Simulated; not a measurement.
# A failed many-body run on CaTiO3 (Perovskite)

Aim: the G0W0 gap of CaTiO3 (Perovskite). The first input has a fault.

Method: G0W0 on LDA, plane waves, PAW.

## Step 1: Set-up

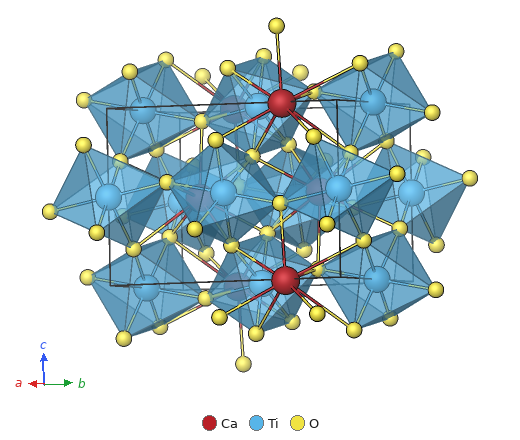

The starting structure, seen slightly off an axis (calcium red, titanium blue, oxygen yellow). Some periodic images of atoms are drawn too.

The cell and positions come from the Crystallography Open Database and are kept as given unless a step says otherwise. The default PAW set here is soft_2. Its files were made with PBE.

## Step 2: First try

Contents of input.yaml:

```yaml
crystal:
  lattice:
    - [5.44, 0.0, 0.0]
    - [0.0, 7.639, 0.0]
    - [0.0, 0.0, 5.38]
  atoms:
    - { symbol: Ca, position: [0.0356, 0.25, 0.00648] }
    - { symbol: Ca, position: [0.9644, 0.75, 0.99352] }
    - { symbol: Ca, position: [0.4644, 0.75, 0.50648] }
    - { symbol: Ca, position: [0.5356, 0.25, 0.49352] }
    - { symbol: Ti, position: [0.5, 0.0, 0.0] }
    - { symbol: Ti, position: [0.5, 0.5, 0.0] }
    - { symbol: Ti, position: [0.0, 0.0, 0.5] }
    - { symbol: Ti, position: [0.0, 0.5, 0.5] }
    - { symbol: O, position: [0.9839, 0.25, 0.5711] }
    - { symbol: O, position: [0.0161, 0.75, 0.4289] }
    - { symbol: O, position: [0.5161, 0.75, 0.0711] }
    - { symbol: O, position: [0.4839, 0.25, 0.9289] }
    - { symbol: O, position: [0.2888, 0.0373, 0.2897] }
    - { symbol: O, position: [0.7112, 0.5373, 0.7103] }
    - { symbol: O, position: [0.2112, 0.9627, 0.7897] }
    - { symbol: O, position: [0.7888, 0.4627, 0.2103] }
    - { symbol: O, position: [0.7112, 0.9627, 0.7103] }
    - { symbol: O, position: [0.2888, 0.4627, 0.2897] }
    - { symbol: O, position: [0.7888, 0.0373, 0.2103] }
    - { symbol: O, position: [0.2112, 0.5373, 0.7897] }
kpoints:
  mp_grid: { grid: [2, 2, 2] }
hamiltonian:
  xc: lda
scf:
  occupations: { method: fixed }
gw:
  n_empty_bands: 100000
  ecut_chi: 80
  qp_bands: [v4, c4]
  qp_kpoints: band_edges
  screening: { model: contour_deformation }
```

Run with:

```
$ dft run input.yaml --threads 24 --pin off --max-ram 82944MiB --backend cuda --events-out ev --progress --plain --runs-dir out --devices 1 --max-vram 78GiB
```

Numbers of over 12 decimals in the logs are rounded to 6 here.

The log of the run:

```text
Error: inconsistent input (gw.n_empty_bands, basis.ecutwfc): the count of 100080 bands up to the last of gw.n_empty_bands exceeds the smallest per-k basis n_pw = 4351 of the GW NSCF pass (the SCF k-mesh) (at k = [0.000000, 0.000000, 0.000000] in reciprocal lattice vectors) — raise basis.ecutwfc, or ask for fewer bands where the run can do with them
```

Elapsed: 0.09 s, on 24 threads of Arm Neoverse V2, shared host; peak memory 0.053 GiB.

**What went wrong?**

The input was rejected at the start.

The program's message: “Error: inconsistent input (gw.n_empty_bands, basis.ecutwfc): the count of 100080 bands up to the last of gw.n_empty_bands exceeds the smallest per-k basis n_pw = 4351 of the GW NSCF pass (the SCF k-me …”

The fault: more bands than plane waves. A basis holds no more bands than it has plane waves.

## Step 3: A better input

Now the one-shot GW correction: screening in the RPA, then the self-energy of the levels asked for.

input.yaml: that of step 2 with these lines changed.

```diff
@@ -33,4 +33,4 @@
 gw:
-  n_empty_bands: 100000
-  ecut_chi: 80
+  n_empty_bands: 433
+  ecut_chi: 90
   qp_bands: [v4, c4]
```

The log of the run:

```text
GPUs: using 1 of 1 available (devices: 1).
[...]
Crystal: 20 atoms, lattice volume = 223.572 Å³
Basis set: ecut = 420 eV, 4351 PW (Γ)
Bands: 100, of which v1, the nominal top of the filled ones, is band 80 counted from 1 (79 counted from 0)
Symmetry: 8 space group operations
[...]
k-points: 8
[...]
SCF iter   1: F=—  HF=-23590.520643 eV  |F-HF|=—  |Δ(HF+E_count)|=         —  Δρ=1.85e-2  dr2=6.97e-1  ethr=1.77e-3  ⟨swp⟩=4.1  Hψ=2822  notcnv=0  defer=122
[...]
SCF iter   8: F=-23590.357569 eV  HF=-23590.357569 eV  |F-HF|=8.66e-9  |Δ(HF+E_count)|=   2.35e-7  Δρ=4.07e-6  dr2=2.96e-8  ethr=6.25e-11  ⟨swp⟩=1.0  Hψ=1898  notcnv=0
SCF 1 converged in 8 iterations: F = -23590.357569 eV  dr2 = 2.96e-8
[...]
NSCF: frozen V_eff on 8 k-points
[...]
SCF converged after 8 iterations
[...]
0    84     11.2033   -13.0283    -6.9011   -21.6425  0.7258    13.0053    12.9163  root
     1    77      8.2566   -25.2876     4.8631   -20.3617  0.7130     8.1937     8.1939  root
     1    78      8.2566   -25.2876     4.8631   -20.3617  0.7130     8.1937     8.1939  root
     1    79      8.4154   -25.4694     4.8255   -20.5846  0.7153     8.3561     8.3562  root
     1    80      8.4154   -25.4694     4.8255   -20.5846  0.7153     8.3561     8.3562  root
     1    81     11.9412   -14.0835    -6.5881   -22.3359  0.7152    13.6914    13.6056  root
     1    82     11.9412   -14.0835    -6.5881   -22.3359  0.7152    13.6914    13.6056  root
     1    83     11.9795   -14.4073    -6.4219   -22.4624  0.7135    13.6947    13.6127  root
[...]
5    83     12.3920   -14.8254    -6.7122   -23.2363  0.7077    14.1910    14.0907  root ?
     5    84     12.3920   -14.8254    -6.7122   -23.2363  0.7077    14.1910    14.0907  root ?
[...]
7    81     11.9729   -14.2703    -6.5815   -22.5039  0.7127    13.7111    13.6250  root
     7    82     11.9729   -14.2703    -6.5815   -22.5039  0.7127    13.7111    13.6250  root
     7    83     11.9729   -14.2703    -6.5815   -22.5039  0.7127    13.7111    13.6250  root
     7    84     11.9729   -14.2703    -6.5815   -22.5039  0.7127    13.7111    13.6250  root
```

It took 4.3 s on 1 × NVIDIA GB200 (shared by 2 runs) with 24 threads; peak memory 1.8 GiB.

This step gave:

- bands summed: 513
- RPA ε∞ on this mesh (eigenvalues): 6.751, 7.209, 7.638
- plane waves in the screening matrix: 427
- q-points in the mesh: 8
- G0W0 gap on the mesh: 3.974 eV
- k of the valence top: 0, 0, 0
- k of the conduction bottom: 0, 0, 0
- starting gap on the mesh: 2.295 eV
- Z at the valence top: 0.7253
- Z at the conduction bottom: 0.7326
- least direct G0W0 gap on the computed points: 3.974 eV

The gap on the mesh goes from 2.29 eV to 3.97 eV, a correction of +1.68 eV. Between the two edge states, bare exchange in place of the xc potential would open the gap by 12.87 eV, and correlation takes back 11.20 eV.

## Step 4: Summary of results

```json
{"first try": "refused after 0.09 s", "better run": "G0W0 gap on the mesh 3.97 eV (2×2×2 mesh, 433 empty bands, screening to 90 eV)"}
```

What this shows: The second run differs in: empty bands and screening cutoff (eV). Bands and cutoff are finite, so the gap is not at the basis limit. The miss can reach some tenths of an eV and take either sign; the mesh is an error of its own. The 2×2×2 mesh is coarse for this cell (its supercell is 11 Å along the shortest edge). The RPA ε∞ on it, from the LDA start, is 6.75, 7.21 and 7.64; such meshes misread the long-range screening, most where the gap is narrow.

[Paths, hosts, dates, memory and timing lines, banners, echoed tables and standing remarks are left out of the program output.]

[Logs are printed without paths, hosts, clocks, repeated set-up lines and the standing remarks that a program may print on its own settings, such as how far it seeks lower states.]

[Runs of the session that timed out or met a known fault of the program may be left out.]

[Cells called generated may have been cut or substituted from an entry of the Crystallography Open Database or the Materials Project.]

[Hosts, paths, dates, database ids (printed as entryN), source tags and the programs' standing remarks are cut or masked in the printed files.]
